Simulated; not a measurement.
# Run report: C4H2F2Ti, molecular dynamics (part 1 of 2)

- system: C4H2F2Ti
- method: RKS BLYP-d3bjatm/def2-SVP

The geometry comes from this level: PBE0-D4/def2-TZVP. Figures and captions count atoms from 1; the log counts them from 0 in places.

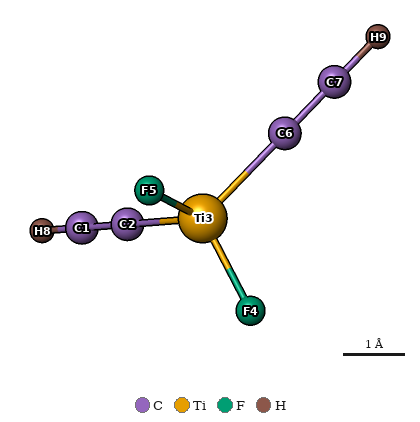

The starting structure (ball-and-stick view, seen at a tilt; atoms are numbered from 1 in the order of the input). Sticks mark near contacts.

Input:
```yaml
crystal:
  periodic: [false, false, false]
  atoms:
    - {symbol: C, position_ang: [0.784480, -2.583850, 0.437667]}
    - {symbol: C, position_ang: [0.599696, -1.507788, -0.094627]}
    - {symbol: Ti, position_ang: [0.293679, 0.271656, -0.972112]}
    - {symbol: F, position_ang: [-0.704693, 0.064705, -2.379391]}
    - {symbol: F, position_ang: [1.821916, 0.994781, -1.374094]}
    - {symbol: C, position_ang: [-0.662334, 1.417697, 0.370525]}
    - {symbol: C, position_ang: [-1.240613, 2.109807, 1.184139]}
    - {symbol: H, position_ang: [0.944980, -3.528071, 0.908861]}
    - {symbol: H, position_ang: [-1.748710, 2.714862, 1.901834]}
basis:
  gaussian: {orbitals: def2-SVP}
hamiltonian: {xc: {name: BLYP}, dispersion: d3bjatm}
md: {timestep: 2 fs, n_steps: 20, ensemble: nvt_nose_hoover, temperature: 1000, initial_velocities: maxwell_boltzmann, seed: 862}
```

Machine: 4 threads of Intel Xeon, 15 GiB of memory available, shared host.

Run as:
```bash
dft run in.yaml --threads 4 --pin off --events-out ev --progress --plain --max-ram 11315MiB
```

The program's output:
```
Functional definition: BLYP
  name "BLYP"
  cite "Becke, Phys. Rev. A 38, 3098 (1988) doi:10.1103/PhysRevA.38.3098"
  cite "Lee, Yang & Parr, Phys. Rev. B 37, 785 (1988) doi:10.1103/PhysRevB.37.785"
  parameter beta = 0.0042
  parameter a = 0.04918
  parameter b = 0.132
  parameter c = 0.2533
  parameter d = 0.349
  exchange = b88_x(beta = beta)
  correlation = lyp_c(a = a, b = b, c = c, d = d)
1424 factors; their error is unknown
mean field evaluation 1: about -32701.5248 eV, gradient 8.3e1 eV
mean field evaluation 2: about -32097.9668 eV, gradient 4.3e2 eV
mean field evaluation 4: about -32684.5285 eV, gradient 1.2e2 eV
mean field evaluation 8: about -32718.7847 eV, gradient 2.3e-1 eV
mean field -32718.78507747 eV, -1202.3931740080 hartree, gradient 2.2e-5 eV, S^2 0.000000; 0 other end points of the search recorded, 0 dependent functions left out
the calculation of the forces begins
reference -32718.78555442 eV, -1202.3931915357 hartree; 33, 33 occupied and 92, 92 virtual orbitals, 1424 factors
md step     0: t =     0.00 fs  T =  1000.0 K  F+E_penalty+E_count = -32719.23980238 eV  E_kin = 0.904820 eV  conserved = -32718.33498239 eV  (54 SCF iters)
these checks for a lower state are left out or cut short: starts, cluster_reference, orbital_swaps, neighbouring_geometries, increment
1424 factors; their error is unknown
mean field evaluation 16: about -32718.5758 eV, gradient 1.5e-1 eV
mean field -32718.57588184 eV, -1202.3854862104 hartree, gradient 2.6e-5 eV, S^2 0.000000; 0 other end points of the search recorded, 0 dependent functions left out
[... from here on the field's lines of each further geometry are left out, up to the last ...]
md step     1: t =     2.00 fs  T =   891.2 K  F+E_penalty+E_count = -32719.02948612 eV  E_kin = 0.806367 eV  conserved = -32718.22312791 eV  (35 SCF iters, 5 dispersion substeps)
md step     2: t =     4.00 fs  T =   934.7 K  F+E_penalty+E_count = -32719.14977404 eV  E_kin = 0.845711 eV  conserved = -32718.30414006 eV  (35 SCF iters, 5 dispersion substeps)
md step     3: t =     6.00 fs  T =   648.7 K  F+E_penalty+E_count = -32718.83662045 eV  E_kin = 0.586922 eV  conserved = -32718.24989120 eV  (36 SCF iters, 5 dispersion substeps)
md step     4: t =     8.00 fs  T =   583.9 K  F+E_penalty+E_count = -32718.79220417 eV  E_kin = 0.528345 eV  conserved = -32718.26428738 eV  (36 SCF iters, 5 dispersion substeps)
md step     5: t =    10.00 fs  T =   514.2 K  F+E_penalty+E_count = -32718.76534297 eV  E_kin = 0.465235 eV  conserved = -32718.30091169 eV  (38 SCF iters, 5 dispersion substeps)
md step     6: t =    12.00 fs  T =   449.4 K  F+E_penalty+E_count = -32718.64899698 eV  E_kin = 0.406614 eV  conserved = -32718.24368645 eV  (36 SCF iters, 5 dispersion substeps)
md step     7: t =    14.00 fs  T =   521.3 K  F+E_penalty+E_count = -32718.73884742 eV  E_kin = 0.471642 eV  conserved = -32718.26920657 eV  (37 SCF iters, 5 dispersion substeps)
md step     8: t =    16.00 fs  T =   361.6 K  F+E_penalty+E_count = -32718.53891584 eV  E_kin = 0.327145 eV  conserved = -32718.21455947 eV  (36 SCF iters, 5 dispersion substeps)
md step     9: t =    18.00 fs  T =   591.7 K  F+E_penalty+E_count = -32718.80394064 eV  E_kin = 0.535411 eV  conserved = -32718.27239538 eV  (36 SCF iters, 5 dispersion substeps)
md step    10: t =    20.00 fs  T =   584.6 K  F+E_penalty+E_count = -32718.74760771 eV  E_kin = 0.528914 eV  conserved = -32718.22406648 eV  (36 SCF iters, 5 dispersion substeps)
md step    11: t =    22.00 fs  T =   683.4 K  F+E_penalty+E_count = -32718.93379286 eV  E_kin = 0.618390 eV  conserved = -32718.32259474 eV  (37 SCF iters, 5 dispersion substeps)
md step    12: t =    24.00 fs  T =   584.4 K  F+E_penalty+E_count = -32718.78851615 eV  E_kin = 0.528822 eV  conserved = -32718.26886324 eV  (36 SCF iters, 5 dispersion substeps)
md step    13: t =    26.00 fs  T =   518.9 K  F+E_penalty+E_count = -32718.71590639 eV  E_kin = 0.469550 eV  conserved = -32718.25741863 eV  (34 SCF iters, 5 dispersion substeps)
md step    14: t =    28.00 fs  T =   650.6 K  F+E_penalty+E_count = -32718.89186397 eV  E_kin = 0.588666 eV  conserved = -32718.31647929 eV  (36 SCF iters, 5 dispersion substeps)
md step    15: t =    30.00 fs  T =   447.6 K  F+E_penalty+E_count = -32718.60299266 eV  E_kin = 0.405017 eV  conserved = -32718.21349413 eV  (37 SCF iters, 5 dispersion substeps)
md step    16: t =    32.00 fs  T =   434.2 K  F+E_penalty+E_count = -32718.69575586 eV  E_kin = 0.392897 eV  conserved = -32718.32035850 eV  (36 SCF iters, 5 dispersion substeps)
md step    17: t =    34.00 fs  T =   230.3 K  F+E_penalty+E_count = -32718.44407765 eV  E_kin = 0.208390 eV  conserved = -32718.25482038 eV  (37 SCF iters, 5 dispersion substeps)
md step    18: t =    36.00 fs  T =   313.5 K  F+E_penalty+E_count = -32718.54484557 eV  E_kin = 0.283648 eV  conserved = -32718.28183543 eV  (36 SCF iters, 5 dispersion substeps)
md step    19: t =    38.00 fs  T =   359.6 K  F+E_penalty+E_count = -32718.61866943 eV  E_kin = 0.325352 eV  conserved = -32718.31599525 eV  (36 SCF iters, 5 dispersion substeps)
the calculation of the forces begins
reference -32718.08164726 eV, -1202.3673234247 hartree; 33, 33 occupied and 92, 92 virtual orbitals, 1424 factors
1424 factors; their error is unknown
mean field evaluation 160: about -32716.8492 eV, gradient 1.8e1 eV
mean field -32718.08116721 eV, -1202.3673057831 hartree, gradient 2.0e-5 eV, S^2 0.000000; 1 other end points of the search recorded, 0 dependent functions left out
the calculation of the forces begins
reference -32718.08164726 eV, -1202.3673234247 hartree; 33, 33 occupied and 92, 92 virtual orbitals, 1424 factors
md step    20: t =    40.00 fs  T =   329.5 K  F+E_penalty+E_count = -32718.53041404 eV  E_kin = 0.298153 eV  conserved = -32718.25719868 eV  (25 SCF iters, 5 dispersion substeps)
```

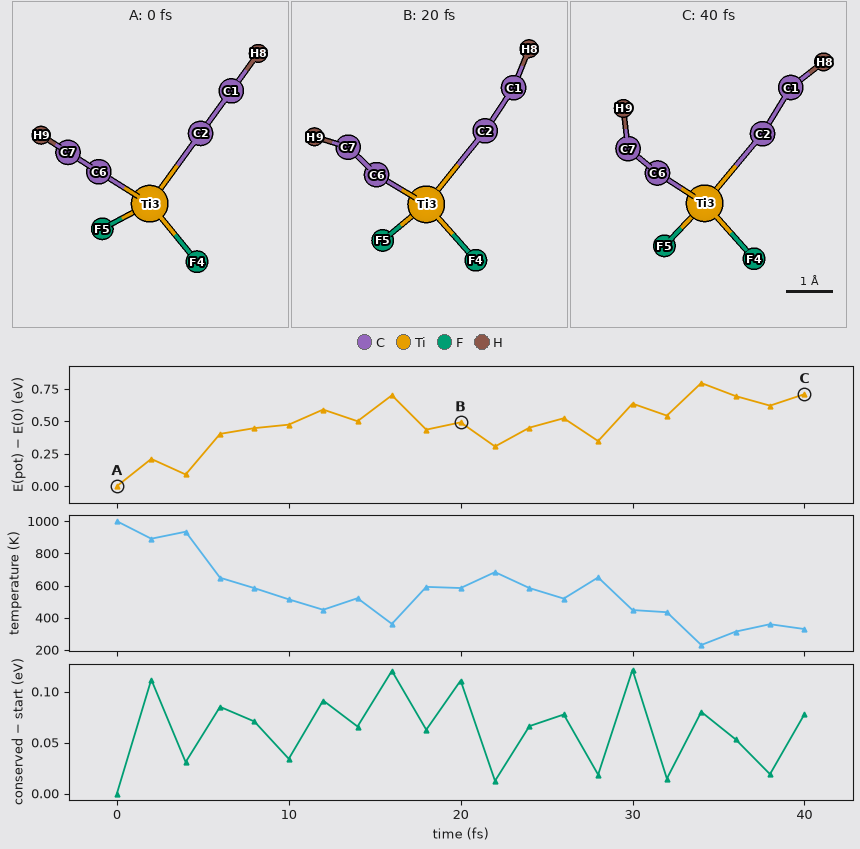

Frames of the molecular dynamics (ball-and-stick, seen at an oblique angle) above the curves, on which the letters mark them. The trajectory kept here has 21 frames over 40 fs. The temperature starts at 1000 K, ranges from 230 to 1000 K and averages 467 K over the second half. The potential energy ends 0.709 eV above its first value. The conserved quantity stays within 0.12 eV. After an unweighted best fit of the last frame on the first, the root-mean-square displacement is 0.26 Å, and H9 has moved furthest (0.51 Å).

```
Total energy: -32718.53089409 eV, -1202.3838329410 hartree
Atom 0 at     0.681960    -2.637629     0.532027 Å, force    -1.384581     5.870975    -2.900283 eV/Å
Atom 1 at     0.408649    -1.544443    -0.077347 Å, force     1.192094    -2.282340     1.852884 eV/Å
Atom 2 at     0.383341     0.304292    -0.921755 Å, force    -0.109775     0.285499    -0.598724 eV/Å
Atom 3 at    -0.606857     0.053321    -2.317885 Å, force    -0.353535    -0.058111    -0.197794 eV/Å
Atom 4 at     1.816248     1.052420    -1.675857 Å, force    -0.235721    -0.331351     0.738948 eV/Å
Atom 5 at    -0.727681     1.424839     0.358203 Å, force    -0.487762     1.249615     0.980056 eV/Å
Atom 6 at    -1.363080     2.057609     1.254994 Å, force     0.572039    -2.038619    -0.350337 eV/Å
Atom 7 at     0.847363    -3.617296     0.701850 Å, force     0.614101    -3.436334     1.095542 eV/Å
Atom 8 at    -1.910075     1.996947     2.218099 Å, force     0.193140     0.740667    -0.620293 eV/Å
Dipole moment:    -0.005576    -0.240979     0.442178 e Å
```

Trajectory as extended XYZ (Å, eV, eV/Å), 21 frames, from step=0 to step=20:
```
9
Properties=species:S:1:pos:R:3:forces:R:3 step=0 time_fs=0.0 energy=-32719.23980 temperature=1000.0
C     0.7845   -2.5838    0.4377    0.2706  -1.5780   0.7812
C     0.5997   -1.5078   -0.0946   -0.3179   1.8629  -0.9263
Ti    0.2937    0.2717   -0.9721   -0.0560  -0.0546   0.1914
F    -0.7047    0.0647   -2.3794   -0.2465  -0.0493  -0.3587
F     1.8219    0.9948   -1.3741    0.3832   0.1825  -0.1082
C    -0.6623    1.4177    0.3705    1.0019  -1.1956  -1.4129
C    -1.2406    2.1098    1.1841   -0.8482   1.0146   1.1937
H     0.9450   -3.5281    0.9089    0.0858  -0.5069   0.2539
H    -1.7487    2.7149    1.9018   -0.2729   0.3243   0.3860
9
Properties=species:S:1:pos:R:3:forces:R:3 step=1 time_fs=2.0 energy=-32719.02949 temperature=891.2
C     0.7838   -2.6113    0.4389   -0.7794   3.9736  -2.1110
C     0.5769   -1.5132   -0.0881    0.0389   0.0700  -0.1854
Ti    0.3023    0.2765   -0.9731   -0.2697  -0.1769   0.4675
F    -0.6966    0.0640   -2.3716   -0.3342  -0.0595  -0.4966
F     1.8200    0.9988   -1.3937    0.5574   0.2473  -0.1264
C    -0.6725    1.4285    0.3629    0.9079  -1.1832  -1.1770
C    -1.2522    2.0906    1.2060   -1.1613   1.8530   1.4723
H     0.9548   -3.4335    0.9551    0.8166  -4.1412   2.3624
H    -1.7471    2.8195    1.8639    0.2237  -0.5831  -0.2057
9
Properties=species:S:1:pos:R:3:forces:R:3 step=2 time_fs=4.0 energy=-32719.14977 temperature=934.7
C     0.7806   -2.6260    0.4333    0.1800  -0.3693   0.9792
C     0.5542   -1.5183   -0.0822    0.1600  -0.2330  -0.1228
Ti    0.3107    0.2811   -0.9737   -0.4086  -0.3445   0.6412
F    -0.6891    0.0632   -2.3648   -0.4059  -0.0665  -0.6100
F     1.8192    1.0033   -1.4137    0.6910   0.2970  -0.1380
C    -0.6797    1.4355    0.3515    0.1098  -0.3559   0.1012
C    -1.2675    2.0774    1.2325   -0.4333   1.4894   0.2348
H     0.9958   -3.4976    1.0919   -0.2265   0.6270  -0.8325
H    -1.7370    2.9018    1.8182    0.3334  -1.0443  -0.2531
9
Properties=species:S:1:pos:R:3:forces:R:3 step=3 time_fs=6.0 energy=-32718.83662 temperature=648.7
C     0.7781   -2.6418    0.4308    0.5078  -1.3349   2.1885
C     0.5320   -1.5243   -0.0766    0.3352  -0.6977   0.0656
Ti    0.3188    0.2855   -0.9738   -0.4969  -0.4956   0.7418
F    -0.6825    0.0623   -2.3592   -0.4465  -0.0681  -0.6761
F     1.8199    1.0084   -1.4339    0.7530   0.3157  -0.1316
C    -0.6865    1.4414    0.3405   -0.7803   0.5364   1.5656
C    -1.2842    2.0689    1.2599    0.8373   0.1812  -1.7237
H     1.0282   -3.5376    1.1967   -0.6950   2.1832  -2.2725
H    -1.7141    2.9442    1.7627   -0.0147  -0.6203   0.2426
9
Properties=species:S:1:pos:R:3:forces:R:3 step=4 time_fs=8.0 energy=-32718.79220 temperature=583.9
C     0.7771   -2.6620    0.4354    0.1272   0.3716   1.4046
C     0.5109   -1.5324   -0.0709    0.6190  -1.5544   0.4174
Ti    0.3264    0.2895   -0.9733   -0.5727  -0.5850   0.8167
F    -0.6767    0.0612   -2.3550   -0.4447  -0.0622  -0.6796
F     1.8220    1.0142   -1.4543    0.7255   0.2922  -0.0990
C    -0.6959    1.4490    0.3344   -1.1651   0.8627   2.2973
C    -1.2982    2.0610    1.2817    1.6699  -0.8677  -2.9782
H     1.0340   -3.4941    1.2146   -0.5675   1.4813  -1.8944
H    -1.6918    2.9628    1.7165   -0.3916   0.0615   0.7150
9
Properties=species:S:1:pos:R:3:forces:R:3 step=5 time_fs=10.0 energy=-32718.76534 temperature=514.2
C     0.7765   -2.6809    0.4445   -1.0868   4.3565  -1.8002
C     0.4918   -1.5456   -0.0638    0.8580  -2.1039   0.5997
Ti    0.3337    0.2931   -0.9721   -0.6581  -0.6136   0.8945
F    -0.6719    0.0601   -2.3522   -0.3939  -0.0474  -0.6115
F     1.8257    1.0206   -1.4750    0.6028   0.2215  -0.0346
C    -0.7090    1.4594    0.3358   -0.8322   0.4589   1.9161
C    -1.3068    2.0504    1.2939    1.3832  -0.3112  -2.6555
H     1.0180   -3.3937    1.1598    0.4345  -1.7572   1.0455
H    -1.6844    2.9837    1.6977   -0.3076  -0.2035   0.6459
```

Time and hardware: the run behind this (9 atoms in its input) took 31 s of wall time on 4 threads of Intel Xeon Platinum 8488C. The machine was shared, so the time is rough. The program was a development build.
